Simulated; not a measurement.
# Mg_Th in ThCl4 (I4_1/amd), charge 0

Aim: the structure, spin and electronic states of Mg_Th in ThCl4 (I4_1/amd) with charge 0. The model is a cell of 80 host atoms with 1 Th taken out and 1 Mg put in.

Method: plane-wave PAW DFT, PBEsol; relaxation and single points of a defect supercell.

## Step 1: Set-up

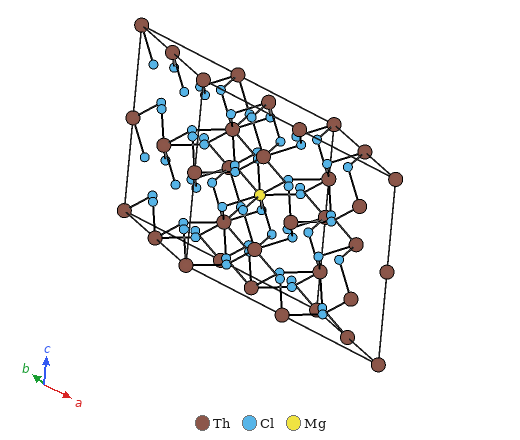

The cell as given, slightly off an axis (thorium brown, chlorine blue, magnesium yellow). Bonds to atoms that aren't drawn are left out. Some periodic images of atoms are drawn too.

The cell holds 80 atoms: 15 Th, 64 Cl and 1 Mg. Cell: a = 14.105 Å, b = 14.105 Å, c = 14.105 Å, α = 106.4°, β = 106.4°, γ = 115.8°. It derives from ThCl4 (space group I4_1/amd). Nearest the centre at fractional (0.500, 0.500, 0.500): Mg72 at 0.00 Å, Cl75 at 2.71 Å, Cl9 at 2.71 Å, Cl48 at 2.71 Å, Cl53 at 2.71 Å, Cl10 at 2.89 Å, Cl76 at 2.89 Å, Cl14 at 2.89 Å.

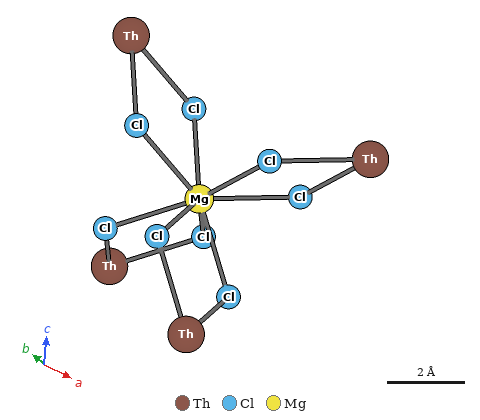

The atoms within 5 Å of the centre.

Coordinates:

```xyz
80
Lattice="-8.4479 8.4479 7.4973 8.4479 -8.4479 7.4973 8.4479 8.4479 -7.4973" Properties=species:S:1:pos:R:3 pbc="T T T"
Th    0.0000    4.2239    1.8743
Th    0.0000    0.0000    0.0000
Cl    4.2239   -1.5671    3.2005
Cl    1.5671    0.0000    5.0748
Cl    2.6568    0.0000    0.5482
Cl    0.0000    1.5671    2.4225
Cl    4.2239    2.6568   -1.3261
Cl    5.7911    0.0000    0.5482
Cl    4.2239    1.5671    3.2005
Cl    2.6568    4.2239    1.3261
Th    4.2239    8.4479   -1.8743
Th    4.2239    4.2239   -3.7487
Cl    8.4479    2.6568   -0.5482
Cl    5.7911    4.2239    1.3261
Cl    6.8807    4.2239   -3.2005
Cl    4.2239    5.7911   -1.3261
Cl    8.4479    6.8807   -5.0748
Cl   10.0150    4.2239   -3.2005
Cl    8.4479    5.7911   -0.5482
Cl    6.8807    8.4479   -2.4225
Th    4.2239    0.0000    5.6230
Th    4.2239   -4.2239    3.7487
Cl    8.4479   -5.7911    6.9491
Cl    5.7911   -4.2239    8.8235
Cl    6.8807   -4.2239    4.2969
Cl    4.2239   -2.6568    6.1712
Cl    8.4479   -1.5671    2.4225
Cl   10.0150   -4.2239    4.2969
Cl    8.4479   -2.6568    6.9491
Cl    6.8807    0.0000    5.0748
Th    8.4479    4.2239    1.8743
Th    8.4479    0.0000    0.0000
Cl   12.6718   -1.5671    3.2005
Cl   10.0150    0.0000    5.0748
Cl   11.1046    0.0000    0.5482
Cl    8.4479    1.5671    2.4225
Cl   12.6718    2.6568   -1.3261
Cl   14.2389    0.0000    0.5482
Cl   12.6718    1.5671    3.2005
Cl   11.1046    4.2239    1.3261
Th   -4.2239    8.4479    5.6230
Th   -4.2239    4.2239    3.7487
Cl    0.0000    2.6568    6.9491
Cl   -2.6568    4.2239    8.8235
Cl   -1.5671    4.2239    4.2969
Cl   -4.2239    5.7911    6.1712
Cl    0.0000    6.8807    2.4225
Cl    1.5671    4.2239    4.2969
Cl    0.0000    5.7911    6.9491
Cl   -1.5671    8.4479    5.0748
Th    0.0000   12.6718    1.8743
Th    0.0000    8.4479    0.0000
Cl    4.2239    6.8807    3.2005
Cl    1.5671    8.4479    5.0748
Cl    2.6568    8.4479    0.5482
Cl    0.0000   10.0150    2.4225
Cl    4.2239   11.1046   -1.3261
Cl    5.7911    8.4479    0.5482
Cl    4.2239   10.0150    3.2005
Cl    2.6568   12.6718    1.3261
Th    0.0000    4.2239    9.3717
Th    0.0000    0.0000    7.4973
Cl    4.2239   -1.5671   10.6978
Cl    1.5671    0.0000   12.5721
Cl    2.6568    0.0000    8.0455
Cl    0.0000    1.5671    9.9199
Cl    4.2239    2.6568    6.1712
Cl    5.7911    0.0000    8.0455
Cl    4.2239    1.5671   10.6978
Cl    2.6568    4.2239    8.8235
Th    4.2239    8.4479    5.6230
Mg    4.2239    4.2239    3.7487
Cl    8.4479    2.6568    6.9491
Cl    5.7911    4.2239    8.8235
Cl    6.8807    4.2239    4.2969
Cl    4.2239    5.7911    6.1712
Cl    8.4479    6.8807    2.4225
Cl   10.0150    4.2239    4.2969
Cl    8.4479    5.7911    6.9491
Cl    6.8807    8.4479    5.0748
```

Screening for the image-charge correction: ε∞ = (4.05, 4.05, 3.65), ε0 = (11.69, 11.69, 6.61), from a response run on this crystal (DFPT, PBEsol) at that run's own cell.

The cell's shortest repeat is 14.1 Å.

The total moment is held at 2 μB.

## Step 2: Geometry, PBEsol

Random displacements of about 0.05 Å break the site symmetry at the start, so that the relaxation can reach a distorted minimum if there is one. Forces are taken at the zone centre alone. The moment is locked at 2 μB to get this spin state; other moments, where tried, are runs of their own.

A first try with fixed occupations did not converge (60 cycles in all, 63 s). This run has a Fermi–Dirac width of 0.01 eV.

Input file q0_M2.relax_smeared/input.yaml:

```yaml
crystal:
  lattice:
    - [-4.22392626, 4.22392626, 3.74866518]
    - [4.22392626, -4.22392626, 3.74866518]
    - [4.22392626, 4.22392626, -3.74866518]
  atoms:
    - { symbol: Th, position: [0.75, 0.25, 0.5] }
    - { symbol: Th, position: [0.0, 0.0, 0.0] }
    - { symbol: Cl, position: [0.241373, 0.92688, 0.314493] }
    - { symbol: Cl, position: [0.67688, 0.862387, 0.185507] }
    - { symbol: Cl, position: [0.07312, 0.387613, 0.314493] }
    - { symbol: Cl, position: [0.508627, 0.32312, 0.185507] }
    - { symbol: Cl, position: [0.137613, 0.32312, 0.814493] }
    - { symbol: Cl, position: [0.07312, 0.758627, 0.685507] }
    - { symbol: Cl, position: [0.612387, 0.92688, 0.685507] }
    - { symbol: Cl, position: [0.67688, 0.491373, 0.814493] }
  supercell: [2, 2, 2]
  defects: [{ substitution: { at: 71, symbol: Mg } }]
basis:
  ecutwfc: 420
  xc_grid: 2
hamiltonian:
  xc: pbesol
  pseudopotentials: { kind: paw, paw: { folder: soft_1 }, xc_functional: pbe }
kpoints:
  mp_grid: { grid: [1, 1, 1] }
magnetization:
  spin_polarized: true
  initial_magnetization: 2
  spin_locking: { lock_magnetization: hard }
scf:
  occupations: { method: fermi_dirac, width: 0.01 }
  max_iter: 60
output:
  forces: true
  charged_corrections:
    epsilon: [4.05, 4.05, 3.65]
    static_epsilon: [11.69, 11.69, 6.61]
    defect_position: [0.5, 0.5, 0.5]
relax:
  f_tol: 0.02
  max_steps: 60
  random_displacement: { amplitude: 0.05, seed: 1332 }
checkpoint:
  write: "../q0_M2.relax_smeared.run"
  compress: false
  write_wavefunctions: true
  write_every: 100000
```

On the command line:

```sh
> dft run input.yaml --threads 8 --pin off --max-ram 17899MiB --backend cpu --events-out ev --progress --plain --runs-dir out
```

Numbers of over 12 decimals in the logs are rounded to 6 here.

Output:

```text
[... repeated set-up lines and file paths are left out, and long positions are rounded to six places ...]
Warning: where an SCF of this run starts from atoms to list the orders of its open shells, Th (sites 0, 1, 10, 11, 20, 21, 30, 31, 40, 41, 50, 51, 60, 61, 70, from 0) starts with 0.34 μB on its 5f shell, in the place of the 0.03 μB that the deck gives it: an [...]
Engine: dft, x86_64-unknown-linux-gnu
Pseudopotentials: kind: paw
Pseudopotential: Th, paw, valence charge 12, recommended cutoff 420 eV (normal), soft_1/Th.paw
Pseudopotential: Cl, paw, valence charge 7, recommended cutoff 420 eV (normal), soft_1/Cl.paw
Pseudopotential: Mg, paw, valence charge 10, recommended cutoff 420 eV (normal), soft_1/Mg.paw
Functional definition: PBEsol
  exchange = pbesol_x
  correlation = pbesol_c
Crystal: 80 atoms, lattice volume = 2140.224 Å³
Basis set: ecut = 420 eV, 41909 PW (Γ), exchange–correlation on 192×192×192 points (8 copies of the dense FFT grid, shifted against one another)
Bands: 400, of which v1, the nominal top of the filled ones, is band 319 counted from 1 (318 counted from 0)
Symmetry: 1 space group operations
k-points: 1
Non-local potential: Th, projectors of the file, l = 0: 3, l = 1: 2, l = 2: 2, l = 3: 3
Non-local potential: Cl, projectors of the file, l = 0: 2, l = 1: 2, l = 2: 1
Non-local potential: Mg, projectors of the file, l = 0: 3, l = 1: 2, l = 2: 1
PAW form: soft (Blöchl's): semilocal exchange-correlation on the pseudo side does not see the compensation charge
PAW frozen core: Th, regenerated for the run's functional, and the local potential with it (the file was generated under x = pbe(κ = 0.804, μ = 0.219515), c = pbe(β = 0.066725))
PAW frozen core: Cl, regenerated for the run's functional, and the local potential with it (the file was generated under x = pbe(κ = 0.804, μ = 0.219515), c = pbe(β = 0.066725))
PAW frozen core: Mg, regenerated for the run's functional, and the local potential with it (the file was generated under x = pbe(κ = 0.804, μ = 0.219515), c = pbe(β = 0.066725))
PAW one-centre angular grid: Th, 590 points (default); XC on 64 Gauss nodes
PAW one-centre angular grid: Cl, 110 points (default); XC on 64 Gauss nodes
PAW one-centre angular grid: Mg, 110 points (default); XC on 64 Gauss nodes
Initial density: superposition of atomic densities (chi_scale 0.1, normalization cell, long waves kept (reshape's long-wave potential 0.16 eV rms))
Starting moments: Σ|m| = 2 μB on 80 of 80 sites
Initial wavefunctions: pseudopotential atomic-orbital guess
Functional: x = pbesol(κ = 0.804, μ = 0.123457), c = pbesol(β = 0.046)
SCF iter   1: F=—  HF=-265896.028095 eV  |F-HF|=—  |Δ(HF+E_count)|=         —  Δρ=2.17e-2 (↑1.68e-2 ↓2.17e-2)  dr2=8.90e1  dr2_m=7.50e-1  M=2.000 μB ∫|m|=2.235 μB  β_m=0.30  ethr=3.10e-3  ⟨swp⟩=6.0  Hψ=3060  notcnv=0
preconditioner: auto → Kerker (q_TF=auto, 2.230 Å⁻¹)  [metal: Δε(μ)=0.011 eV  Ē_g=10.632 eV  σ=0.010 eV  W_gap=0.27  n_scr=364 (ndim 8)  ℏωp=19.7 eV  f_vac=0.016  D(μ)=58.88/eV (n_scr^D=364)]
spin=Collinear: Kerker preconditioning applied to the charge; magnetization (m = ρ↑ − ρ↓) channel mixes plain (no charge-response kernel on spin).
SCF iter   2: F=—  HF=-265894.425766 eV  |F-HF|=—  |Δ(HF+E_count)|=    1.60e0  Δρ=1.51e-2 (↑1.15e-2 ↓1.51e-2)  dr2=4.61e1  dr2_m=4.17e-1  M=2.000 μB ∫|m|=2.135 μB  β_m=0.62  ethr=3.10e-3  ⟨swp⟩=3.0  Hψ=1807  notcnv=0  defer=86
SCF iter   3: F=—  HF=-265892.297392 eV  |F-HF|=—  |Δ(HF+E_count)|=    2.13e0  Δρ=2.70e-3 (↑2.67e-3 ↓2.70e-3)  dr2=1.56e0  dr2_m=1.53e-3  M=2.000 μB ∫|m|=2.109 μB  β_m=0.75  ethr=3.10e-3  ⟨swp⟩=6.5  Hψ=2002  notcnv=0  defer=86
SCF iter   4: F=—  HF=-265892.705330 eV  |F-HF|=—  |Δ(HF+E_count)|=   4.08e-1  Δρ=1.35e-3 (↑1.05e-3 ↓1.35e-3)  dr2=1.78e-1  dr2_m=4.29e-3  M=2.000 μB ∫|m|=2.138 μB  β_m=0.80  ethr=2.44e-4  ⟨swp⟩=5.5  Hψ=1515  notcnv=0  defer=102
SCF iter   5: F=—  HF=-265892.984870 eV  |F-HF|=—  |Δ(HF+E_count)|=         —  Δρ=5.72e-4 (↑4.75e-4 ↓5.72e-4)  dr2=4.09e-2  dr2_m=1.06e-3  M=2.000 μB ∫|m|=2.142 μB  β_m=0.80  ethr=2.79e-5  ⟨swp⟩=5.0  Hψ=1614  notcnv=0  defer=102
SCF iter   6: F=—  HF=-265893.010516 eV  |F-HF|=—  |Δ(HF+E_count)|=   2.56e-2  Δρ=2.30e-4 (↑2.30e-4 ↓2.06e-4)  dr2=6.95e-3  dr2_m=3.37e-5  M=2.000 μB ∫|m|=2.144 μB  β_m=0.90  ethr=6.41e-6  ⟨swp⟩=7.0  Hψ=1417  notcnv=0  defer=102
SCF iter   7: F=—  HF=-265893.019140 eV  |F-HF|=—  |Δ(HF+E_count)|=   8.62e-3  Δρ=1.27e-4 (↑6.01e-5 ↓1.27e-4)  dr2=9.66e-4  dr2_m=8.98e-5  M=2.000 μB ∫|m|=2.148 μB  β_m=0.95  ethr=1.09e-6  ⟨swp⟩=5.5  Hψ=1569  notcnv=0  defer=102
SCF iter   8: F=—  HF=-265893.019735 eV  |F-HF|=—  |Δ(HF+E_count)|=   5.95e-4  Δρ=3.11e-5 (↑2.66e-5 ↓3.11e-5)  dr2=1.04e-4  dr2_m=2.20e-6  M=2.000 μB ∫|m|=2.148 μB  β_m=0.96  ethr=1.51e-7  ⟨swp⟩=2.0  Hψ=1314  notcnv=0  defer=102
SCF iter   9: F=—  HF=-265893.019872 eV  |F-HF|=—  |Δ(HF+E_count)|=   1.36e-4  Δρ=3.06e-5 (↑1.07e-5 ↓3.06e-5)  dr2=5.17e-5  dr2_m=4.43e-6  M=2.000 μB ∫|m|=2.148 μB  β_m=0.98  ethr=1.64e-8  ⟨swp⟩=2.0  Hψ=1405  notcnv=0  defer=102
SCF iter  10: F=—  HF=-265893.019900 eV  |F-HF|=—  |Δ(HF+E_count)|=   2.79e-5  Δρ=8.57e-6 (↑6.35e-6 ↓8.57e-6)  dr2=7.50e-6  dr2_m=3.40e-7  M=2.000 μB ∫|m|=2.148 μB  β_m=0.99  ethr=8.10e-9  ⟨swp⟩=2.0  Hψ=1259  notcnv=0  defer=102
SCF iter  11: F=—  HF=-265893.019904 eV  |F-HF|=—  |Δ(HF+E_count)|=   4.44e-6  Δρ=5.31e-6 (↑2.16e-6 ↓5.31e-6)  dr2=1.48e-6  dr2_m=1.26e-7  M=2.000 μB ∫|m|=2.148 μB  β_m=0.98  ethr=1.18e-9  ⟨swp⟩=2.0  Hψ=1359  notcnv=0  defer=102
SCF iter  12: F=—  HF=-265893.019905 eV  |F-HF|=—  |Δ(HF+E_count)|=   9.16e-7  Δρ=2.24e-6 (↑7.96e-7 ↓2.24e-6)  dr2=2.71e-7  dr2_m=2.72e-8  M=2.000 μB ∫|m|=2.148 μB  β_m=0.99  ethr=2.32e-10  ⟨swp⟩=2.0  Hψ=1258  notcnv=0  defer=102
SCF iter  13: F=-265893.019904 eV  HF=-265893.019905 eV  |F-HF|=6.04e-7  |Δ(HF+E_count)|=   8.11e-8  Δρ=3.32e-6 (↑2.55e-7 ↓3.32e-6)  dr2=7.15e-7  dr2_m=5.34e-8  M=2.000 μB ∫|m|=2.148 μB  ethr=4.26e-11  ⟨swp⟩=1.0  Hψ=2038  notcnv=0
SCF 1 converged in 13 iterations: F = -265893.019904 eV  dr2 = 7.15e-7
  greatest PAW one-centre occupation: 1.000 electrons in one spin orbital (limit 2), on the Mg atom at site 71 (counted from 0), in its partial waves of l = 0
relax step   1: F+E_penalty+E_count = -265893.01990441 eV  Δ(F+E_penalty+E_count) = +0.000e0 eV  max|allowed force component| = 1.181e0 eV/Å  Δτ_max = 0.0000 Å  (13 SCF iters, dr2 threshold 1.00e-5 eV, accepted)
[... the SCF cycles and remarks between the steps are left out from here to the last step ...]
[...]
relax step  13: F+E_penalty+E_count = -265894.16927500 eV  Δ(F+E_penalty+E_count) = -1.694e-2 eV  max|allowed force component| = 5.090e-2 eV/Å  Δτ_max = 0.0755 Å  (7 SCF iters, dr2 threshold 3.34e-6 eV, accepted)
relax step  14: F+E_penalty+E_count = -265894.17443344 eV  Δ(F+E_penalty+E_count) = -5.158e-3 eV  max|allowed force component| = 6.867e-2 eV/Å  Δτ_max = 0.0562 Å  (8 SCF iters, accepted)
relax step  15: F+E_penalty+E_count = -265894.17808891 eV  Δ(F+E_penalty+E_count) = -3.655e-3 eV  max|allowed force component| = 5.661e-2 eV/Å  Δτ_max = 0.0384 Å  (7 SCF iters, dr2 threshold 7.16e-7 eV, accepted)
relax step  16: F+E_penalty+E_count = -265894.17984086 eV  Δ(F+E_penalty+E_count) = -1.752e-3 eV  max|allowed force component| = 5.276e-2 eV/Å  Δτ_max = 0.0292 Å  (6 SCF iters, dr2 threshold 2.18e-6 eV, accepted)
relax step  17: F+E_penalty+E_count = -265894.18055842 eV  Δ(F+E_penalty+E_count) = -7.176e-4 eV  max|allowed force component| = 2.897e-2 eV/Å  Δτ_max = 0.0193 Å  (5 SCF iters, dr2 threshold 1.89e-6 eV, accepted)
relax step  18: F+E_penalty+E_count = -265894.18135080 eV  Δ(F+E_penalty+E_count) = -7.924e-4 eV  max|allowed force component| = 7.979e-3 eV/Å  Δτ_max = 0.0237 Å  (6 SCF iters, accepted)
relax step  19: F+E_penalty+E_count = -265894.18202365 eV  Δ(F+E_penalty+E_count) = -6.729e-4 eV  max|allowed force component| = 1.312e-2 eV/Å  Δτ_max = 0.0364 Å  (7 SCF iters, accepted)
relax step  20: F+E_penalty+E_count = -265894.18141566 eV  Δ(F+E_penalty+E_count) = +6.080e-4 eV  max|allowed force component| = 4.025e-2 eV/Å  Δτ_max = 0.0999 Å  (8 SCF iters, rejected (line search))
relax step  21: F+E_penalty+E_count = -265894.18289174 eV  Δ(F+E_penalty+E_count) = -8.681e-4 eV  max|allowed force component| = 1.079e-2 eV/Å  Δτ_max = 0.0488 Å  (7 SCF iters, accepted)
relax step  22: F+E_penalty+E_count = -265894.18237097 eV  Δ(F+E_penalty+E_count) = +5.208e-4 eV  max|allowed force component| = 1.492e-2 eV/Å  Δτ_max = 0.0504 Å  (7 SCF iters, rejected (line search))
SCF iter   1: F=—  HF=-265894.183659 eV  |F-HF|=—  |Δ(HF+E_count)|=         —  Δρ=2.51e-4 (↑2.02e-4 ↓2.51e-4)  dr2=2.86e-3  dr2_m=1.32e-4  M=2.000 μB ∫|m|=2.150 μB  β_m=0.65  ethr=4.56e-6  ⟨swp⟩=8.0  Hψ=2705  notcnv=0  defer=74
SCF iter   2: F=—  HF=-265894.183208 eV  |F-HF|=—  |Δ(HF+E_count)|=   4.51e-4  Δρ=1.01e-4 (↑8.35e-5 ↓1.01e-4)  dr2=4.77e-4  dr2_m=3.29e-5  M=2.000 μB ∫|m|=2.150 μB  β_m=0.65  ethr=4.49e-7  ⟨swp⟩=2.5  Hψ=1342  notcnv=0  defer=74
SCF iter   3: F=—  HF=-265894.183253 eV  |F-HF|=—  |Δ(HF+E_count)|=   4.57e-5  Δρ=2.23e-5 (↑2.23e-5 ↓2.21e-5)  dr2=4.41e-5  dr2_m=1.71e-6  M=2.000 μB ∫|m|=2.150 μB  β_m=0.82  ethr=7.48e-8  ⟨swp⟩=2.0  Hψ=1261  notcnv=0  defer=74
SCF iter   4: F=—  HF=-265894.183265 eV  |F-HF|=—  |Δ(HF+E_count)|=   1.14e-5  Δρ=4.27e-6 (↑3.76e-6 ↓4.27e-6)  dr2=1.63e-6  dr2_m=2.58e-8  M=2.000 μB ∫|m|=2.150 μB  β_m=0.91  ethr=6.91e-9  ⟨swp⟩=2.0  Hψ=1352  notcnv=0  defer=74
SCF iter   5: F=—  HF=-265894.183266 eV  |F-HF|=—  |Δ(HF+E_count)|=   1.42e-6  Δρ=1.33e-6 (↑1.26e-6 ↓1.33e-6)  dr2=2.54e-7  dr2_m=1.72e-9  M=2.000 μB ∫|m|=2.150 μB  β_m=0.94  ethr=2.56e-10  ⟨swp⟩=2.0  Hψ=1270  notcnv=0  defer=74
SCF iter   6: F=-265894.183267 eV  HF=-265894.183267 eV  |F-HF|=1.55e-8  |Δ(HF+E_count)|=   2.62e-7  Δρ=4.84e-7 (↑3.33e-7 ↓4.84e-7)  dr2=2.04e-8  dr2_m=8.25e-10  M=2.000 μB ∫|m|=2.150 μB  ethr=1.57e-11  ⟨swp⟩=2.5  Hψ=2689  notcnv=0
SCF 23 converged in 6 iterations: F = -265894.183267 eV  dr2 = 2.04e-8
relax step  23: F+E_penalty+E_count = -265894.18326658 eV  Δ(F+E_penalty+E_count) = -3.748e-4 eV  max|allowed force component| = 7.969e-3 eV/Å  Δτ_max = 0.0246 Å  (6 SCF iters, accepted)
NSCF: frozen V_eff on 1 k-points
the band table was solved once a step of the walk had ended and its energy, with any forces and stress, was formed, with the checks that follow a solve (3282 applications of the Hamiltonian). They found nothing against the state; [...]
SCF converged after 6 iterations
Stability checked in part: among states of this total moment the steps that led to this state did not find it unstable. No probe was made; neither looks for a lower state of another moment (fixed_total_moment; see scf.lower_state_search)
Magnetization: 2.0000 μB (320.0000 up, 318.0000 down)
Absolute magnetization: 2.1527 μB (∫|ρ↑−ρ↓|, with the PAW one-centre terms)
Spin contamination: 0.0039 ħ² per cell (⟨S²⟩ above its minimum at these occupations)
Per-site moments (μB) at R_I (Å): [(-0.00337154, 1.098211), (-2.3118268393180505e-5, 1.109990), (0.00124153, 1.132577), [... 77 left out ...]
Free energy (F): -265894.183267 eV
Harris-Foulkes:  -265894.183267 eV  (|F-HF|=1.55e-8)
Internal energy: -265894.183267 eV  (E = F + TS)
E sigma→0 (E₀):  -265894.183267 eV
Fermi energy:    4.157786 (↑ 5.834675, ↓ 4.122390) eV
--- Per-component energies (eV) ---
  E_band       = -2838.757329
  E_kinetic    = 13165.003718
  E_local      = -26239.406056  (includes V_loc(G=0)·N_el)
  E_nonlocal   = 4481.973050
  E_hartree    = 8432.057457
  E_xc         = -15731.963115
  E_vxc        = -10133.278108  (∫ρ·V_xc dr)
  E_paw        = -216447.661992  (= ΣΔE_a)
  E_vpaw       = -977.171744  (= ΣTr[D̂ρ^β])
  E_aug_tail   = 0.006930  (compensation charges beyond the density's cutoff)
  E_ewald      = -33561.328383
  E_core_change = 7.135125  (= ΣΔE_core)
  E_smearing   = -0.000000  (= −TS)
  E_closure    = 0.000000  (closes the sum)
  Σ components = -265894.183267   (vs F -265894.183267, Δ=0.00e0)
--- Forces (eV/Å), atoms counted from 1 ---
  atom   1  Th    -0.00643469    -0.00042525     0.00119848
  atom   2  Th     0.00121694     0.00340567    -0.00012340
  [... 6 atoms left out ...]
  atom   9  Cl     0.00171269     0.00308972     0.00109956
  atom  10  Cl    -0.00009307     0.00237571     0.00163889
  [... 3 atoms left out ...]
  atom  14  Cl     0.00131527    -0.00014190    -0.00160659
  [... 6 atoms left out ...]
  atom  21  Th     0.00027408    -0.00356020     0.00063444
  [... 26 atoms left out ...]
  atom  48  Cl     0.00175757     0.00277797    -0.00286647
  [... 4 atoms left out ...]
  atom  53  Cl    -0.00310595     0.00124985     0.00082948
  [... 13 atoms left out ...]
  atom  67  Cl     0.00065050     0.00313600    -0.00308122
  [... 4 atoms left out ...]
  atom  72  Mg     0.00156054    -0.00346981     0.00796949
  [... 2 atoms left out ...]
  atom  75  Cl     0.00073061    -0.00224571     0.00026191
  atom  76  Cl    -0.00105031    -0.00463641    -0.00606274
  [... 4 atoms left out ...]
  max |Σ_I F_I| component: 5.44e-5 eV/Å
--- Band table (eV) ---
  k-point 0 ↑: bands = ["-70.0283", "-36.9931", "-36.9769", "-36.9369", [... 392 left out ...] "8.1921", "8.2074", "8.2126", "8.2178"]
  k-point 0 ↓: bands = ["-70.0289", "-36.9941", "-36.9776", "-36.9376", [... 392 left out ...] "8.1924", "8.2078", "8.2128", "8.2183"]
--- Relaxed structure (23 steps of the walk, 21 accepted, 0 SCFs on fresh bases) ---
  F+E_penalty+E_count = -265894.18326658 eV   max|allowed force component| = 7.969e-3 eV/Å
  atoms:
    - { symbol: Th, position: [0.365335, 0.108735, 0.243250] }
    - { symbol: Th, position: [-0.002015, -0.002566, -0.001500] }
    [... 6 atoms left out ...]
    - { symbol: Cl, position: [0.341344, 0.484597, 0.362366] }
    - { symbol: Cl, position: [0.343228, 0.241008, 0.405560] }
    [... 3 atoms left out ...]
    - { symbol: Cl, position: [0.335658, 0.438137, 0.594616] }
    [... 6 atoms left out ...]
    - { symbol: Th, position: [0.377421, 0.622106, 0.254600] }
    [... 26 atoms left out ...]
    - { symbol: Cl, position: [0.510313, 0.365370, 0.353068] }
    [... 4 atoms left out ...]
    - { symbol: Cl, position: [0.622607, 0.479215, 0.638214] }
    [... 13 atoms left out ...]
    - { symbol: Cl, position: [0.588078, 0.668948, 0.391264] }
    [... 4 atoms left out ...]
    - { symbol: Mg, position: [0.556134, 0.555581, 0.500568] }
    [... 2 atoms left out ...]
    - { symbol: Cl, position: [0.512477, 0.657286, 0.647320] }
    - { symbol: Cl, position: [0.778841, 0.697198, 0.609541] }
    [... 4 atoms left out ...]
```

The job ended after 8 min (8 threads of Intel Xeon Platinum 8559C (Emerald Rapids), shared host; peak memory 4.9 GiB; 57 min of CPU time).

(Part 1 of 2 ends here.)

[Logs are printed without paths, hosts, clocks, repeated set-up lines and the standing remarks that a program may print on its own settings, such as how far it seeks lower states.]

[Hosts, paths, dates, database ids (printed as entryN), source tags and the programs' standing remarks are cut or masked in the printed files.]

[A defect's name tells the site on which it was built; relaxed atoms can leave that site.]

[For some hosts the program warned that the k-mesh of the response run may be too coarse for force constants and the static dielectric constant; such warnings are not shown here.]
